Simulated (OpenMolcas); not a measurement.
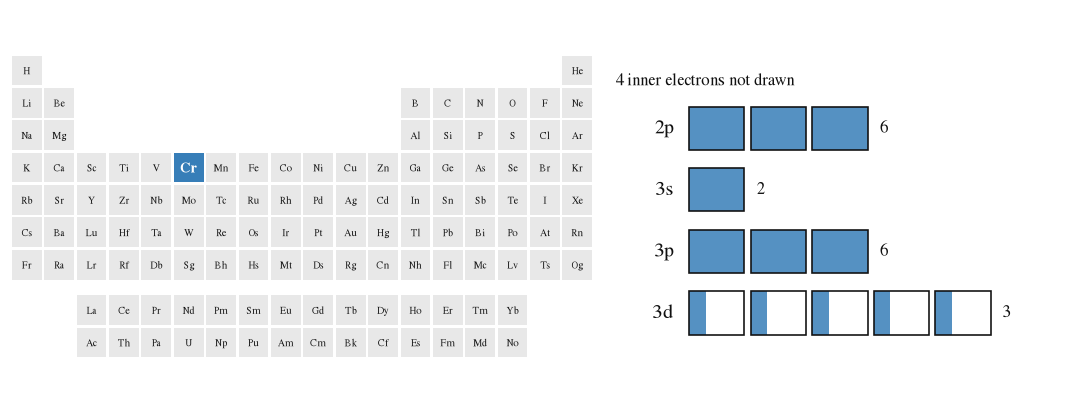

**Figure 1.** Left, the place of chromium in the periodic table; right, the outer shells of the leading configuration of the lowest level: a box for each of the 2l + 1 orbitals, shaded by the share of the shell that is filled, with the electron count at the right.

## Cr³⁺: multiconfigurational calculation (part 1 of 2)

- system: Cr³⁺, among 2 point charges of −1.6 e at 2.08 Å, linear (D∞h), whose field is part of the energies.
- method: state-averaged CASSCF, active space 3 electrons in the shell 3d, basis ANO-RCC-VDZP, DKH2 scalar Hamiltonian, spin-orbit coupling by RASSI with atomic mean-field integrals (OpenMolcas)

Input:
```
&GATEWAY
Coord
1

Cr 0.0 0.0 0.0
Basis=ANO-RCC-VDZP
Group=XYZ
NoMove
AngMom=0.0 0.0 0.0
AMFI
XField
1 Angstrom 0
0.000000 0.000000 2.080000 -1.600000
&SEWARD
&RASSCF
FileOrb=start.orb
Symmetry=1
Spin=4
nActEl=3 0 0
Inactive=3 6
Ras2=5 0
CIRoot=10 10 1
SDav=10
CIMx=300
Iter=120 100
PrWF=0.3
OrbListing=Nothing
MaxOrb=0
>>> COPY $Project.JobIph JOB001
&RASSCF
FileOrb=start.orb
Symmetry=1
Spin=2
nActEl=3 0 0
Inactive=3 6
Ras2=5 0
CIRoot=40 40 1
SDav=40
CIMx=300
Iter=120 100
PrWF=0.3
OrbListing=Nothing
MaxOrb=0
>>> COPY $Project.JobIph JOB002
&RASSI
NrOfJobIphs=2 10 40
1 2 3 4 5 6 7 8 9 10
1 2 3 4 5 6 7 8 9 10 11 12 13 14 15 16 17 18 19 20 21 22 23 24 25 26 27
28 29 30 31 32 33 34 35 36 37 38 39 40
IphNames
JOB001
JOB002
EJob
SpinOrbit
DIPRint=1.0
SOCoupling=1000.0
Subsets=2
Property=9
'ANGMOM' 1 'ANGMOM' 2 'ANGMOM' 3 'MLTPL  1' 1 'MLTPL  1' 2 'MLTPL  1' 3
'AMFI' 1 'AMFI' 2 'AMFI' 3
SOProperty=3
'ANGMOM' 1 'ANGMOM' 2 'ANGMOM' 3
```

The file start.orb holds starting orbitals from an earlier step. A driver script formed the levels outside the program, from RASSI's spin-orbit matrix and the active-space energies, averaged over the components of each term or state.

Command:
```bash
OMP_NUM_THREADS=1 MOLCAS_MEM=1689 MOLCAS_PROJECT=a pymolcas a.inp > a.log  # once for each step of the input, in one work folder
```

Output (extracts):
```
--- SEWARD ---
Basis set label: CR.ANO-RCC...5S4P2D1F.

      Electronic valence basis set:
      ------------------
      Associated Effective Charge  24.000000 au
      Associated Actual Charge     24.000000 au
      Nuclear Model: Point charge

      Shell  nPrim  nBasis  Cartesian Spherical Contaminant
         s      21       5        X
         p      15       4        X
         d      10       2                 X
         f       6       1                 X
                  Relativistic Douglas-Kroll-Hess integrals:
                    - DKH order of Hamiltonian: 2
                    - DKH order of Properties : 0
                  Atomic mean-field integrals
--- RASSCF ---
Wave function specifications:
      -----------------------------

      Number of closed shell electrons          18
      Number of electrons in active shells       3
      Max number of holes in RAS1 space          0
      Max nr of electrons in RAS3 space          0
      Number of inactive orbitals                9
      Number of active orbitals                  5
      Number of secondary orbitals              20
      Spin quantum number                      1.5
      State symmetry                             1
Orbital specifications:
      -----------------------

      Symmetry species                           1   2
                                                ag  au
      Frozen orbitals                            0   0
      Inactive orbitals                          3   6
      Active orbitals                            5   0
      RAS1 orbitals                              0   0
      RAS2 orbitals                              5   0
      RAS3 orbitals                              0   0
      Secondary orbitals                         7  13
      Deleted orbitals                           0   0
      Number of basis functions                 15  19
      Number of CSFs                            10
      Number of root(s) required                10
      Iter CI   SX   CI       RASSCF       Energy    max ROT     max BLB   max BLB  Level Ln srch  Step   QN
          iter iter root      energy       change     param      element    value   shift minimum  type update
 Nr of preliminary CI iterations:   1
      Total energies have been shifted. Add                -1000.00 au
        1   1    7    0   -49.92662071    0.00E+00  -2.38E-01*   6  12 2 -4.06E-01*  0.00   0.00    SX    NO
        2   1    7    0   -50.15645787   -2.30E-01*  6.23E-02    5  11 2  2.26E-01*  0.27   0.00    SX    NO
        3   1    7    0   -50.17939951   -2.29E-02*  3.16E-02    6  12 2 -6.02E-02*  0.14   0.00    SX    NO
        4   1    6    0   -50.18229439   -2.89E-03*  1.39E-02    5  11 2  3.19E-02*  0.19   0.00    SX    NO
        5   1    6    0   -50.18294263   -6.48E-04*  4.62E-03    6  12 2 -1.37E-02*  0.16   0.69    QN   YES
        6   1    5    0   -50.18310741   -1.65E-04*  1.78E-04    6  12 2 -2.29E-04*  0.17   1.01    QN   YES
        7   1    4    0   -50.18310746   -5.32E-08*  3.48E-05    4  10 2  2.71E-05   0.17   0.98    QN   YES
        8   1    4    0   -50.18310746   -1.43E-09   7.03E-06    5  11 2  6.56E-06   0.17   0.96    QN   YES
      Convergence after  8 iterations
        9   1    4    0   -50.18310746   -4.09E-11   7.03E-06    6  12 2 -6.31E-07   0.17   0.96    QN   YES
      Natural orbitals and occupation numbers for root  1
      sym 1:   1.000000   0.166963   0.166963   0.833037   0.833037
      Natural orbitals and occupation numbers for root  2
      sym 1:   1.000000   0.833037   0.166963   0.166963   0.833037
      Natural orbitals and occupation numbers for root  3
      sym 1:   0.927805   0.072195   1.000000   0.072195   0.927805
::    RASSCF root number  1 Total energy:  -1050.21853925
::    RASSCF root number  2 Total energy:  -1050.21853925
::    RASSCF root number  3 Total energy:  -1050.21679757
::    RASSCF root number  4 Total energy:  -1050.21024123
::    RASSCF root number  5 Total energy:  -1050.21024123
::    RASSCF root number  6 Total energy:  -1050.19504745
::    RASSCF root number  7 Total energy:  -1050.19504745
::    RASSCF root number  8 Total energy:  -1050.13588585
::    RASSCF root number  9 Total energy:  -1050.13588585
::    RASSCF root number 10 Total energy:  -1050.09484947
--- RASSCF ---
Wave function specifications:
      -----------------------------

      Number of closed shell electrons          18
      Number of electrons in active shells       3
      Max number of holes in RAS1 space          0
      Max nr of electrons in RAS3 space          0
      Number of inactive orbitals                9
      Number of active orbitals                  5
      Number of secondary orbitals              20
      Spin quantum number                      0.5
      State symmetry                             1
Orbital specifications:
      -----------------------

      Symmetry species                           1   2
                                                ag  au
      Frozen orbitals                            0   0
      Inactive orbitals                          3   6
      Active orbitals                            5   0
      RAS1 orbitals                              0   0
      RAS2 orbitals                              5   0
      RAS3 orbitals                              0   0
      Secondary orbitals                         7  13
      Deleted orbitals                           0   0
      Number of basis functions                 15  19
      Number of CSFs                            40
      Number of root(s) required                40
      Iter CI   SX   CI       RASSCF       Energy    max ROT     max BLB   max BLB  Level Ln srch  Step   QN
          iter iter root      energy       change     param      element    value   shift minimum  type update
 Nr of preliminary CI iterations:   1
      Total energies have been shifted. Add                -1000.00 au
        1   1    6    0   -50.06770288    0.00E+00  -1.77E-02    7  14 1 -1.39E-02*  0.16   0.00    SX    NO
        2   1    6    0   -50.06869017   -9.87E-04* -4.47E-03    6  12 2 -1.57E-02*  0.14   0.00    SX    NO
        3   1    6    0   -50.06879913   -1.09E-04* -2.90E-03    5  10 2  4.91E-03*  0.15   0.00    SX    NO
        4   1    6    0   -50.06882108   -2.20E-05* -1.26E-03    6  12 2 -2.82E-03*  0.14   0.00    SX    NO
        5   1    6    0   -50.06882599   -4.91E-06*  4.25E-04    5  10 2  1.27E-03*  0.15   0.68    QN   YES
        6   1    4    0   -50.06882747   -1.48E-06*  5.58E-06    3  10 1 -9.74E-06   0.15   1.00    QN   YES
        7   1    3    0   -50.06882747   -2.18E-10   1.22E-06    3  10 1 -2.52E-06   0.15   1.23    QN   YES
      Convergence after  7 iterations
        8   1    3    0   -50.06882747   -8.87E-12   1.22E-06    6  12 2 -4.60E-08   0.15   1.23    QN   YES
      Natural orbitals and occupation numbers for root  1
      sym 1:   0.841008   0.317984   0.682016   0.317984   0.841008
      Natural orbitals and occupation numbers for root  2
      sym 1:   0.841008   0.317984   0.682016   0.317984   0.841008
      Natural orbitals and occupation numbers for root  3
      sym 1:   0.816569   0.366862   0.500000   0.500000   0.816569
::    RASSCF root number  1 Total energy:  -1050.13827836
::    RASSCF root number  2 Total energy:  -1050.13827836
::    RASSCF root number  3 Total energy:  -1050.13602148
::    RASSCF root number  4 Total energy:  -1050.13602148
::    RASSCF root number  5 Total energy:  -1050.13302665
::    RASSCF root number  6 Total energy:  -1050.13302665
::    RASSCF root number  7 Total energy:  -1050.13213534
::    RASSCF root number  8 Total energy:  -1050.13213534
::    RASSCF root number  9 Total energy:  -1050.12818895
::    RASSCF root number 10 Total energy:  -1050.12818895
::    RASSCF root number 11 Total energy:  -1050.12432055
::    RASSCF root number 12 Total energy:  -1050.11706572
::    RASSCF root number 13 Total energy:  -1050.11706572
::    RASSCF root number 14 Total energy:  -1050.11171416
::    RASSCF root number 15 Total energy:  -1050.10998363
::    RASSCF root number 16 Total energy:  -1050.10998363
::    RASSCF root number 17 Total energy:  -1050.10234598
::    RASSCF root number 18 Total energy:  -1050.09703706
::    RASSCF root number 19 Total energy:  -1050.09703706
::    RASSCF root number 20 Total energy:  -1050.09439732
::    RASSCF root number 21 Total energy:  -1050.09439732
::    RASSCF root number 22 Total energy:  -1050.08852296
::    RASSCF root number 23 Total energy:  -1050.08761681
::    RASSCF root number 24 Total energy:  -1050.08761681
::    RASSCF root number 25 Total energy:  -1050.08016710
::    RASSCF root number 26 Total energy:  -1050.08016710
::    RASSCF root number 27 Total energy:  -1050.07946643
::    RASSCF root number 28 Total energy:  -1050.07946643
::    RASSCF root number 29 Total energy:  -1050.02889705
::    RASSCF root number 30 Total energy:  -1050.02889705
```

(Continued in part 2.) Outcome of the run: converged.

The OpenMolcas run behind this took 8.9 s (wall time) on one thread of Arm Neoverse V2. The host was shared with other jobs, which can slow a run.
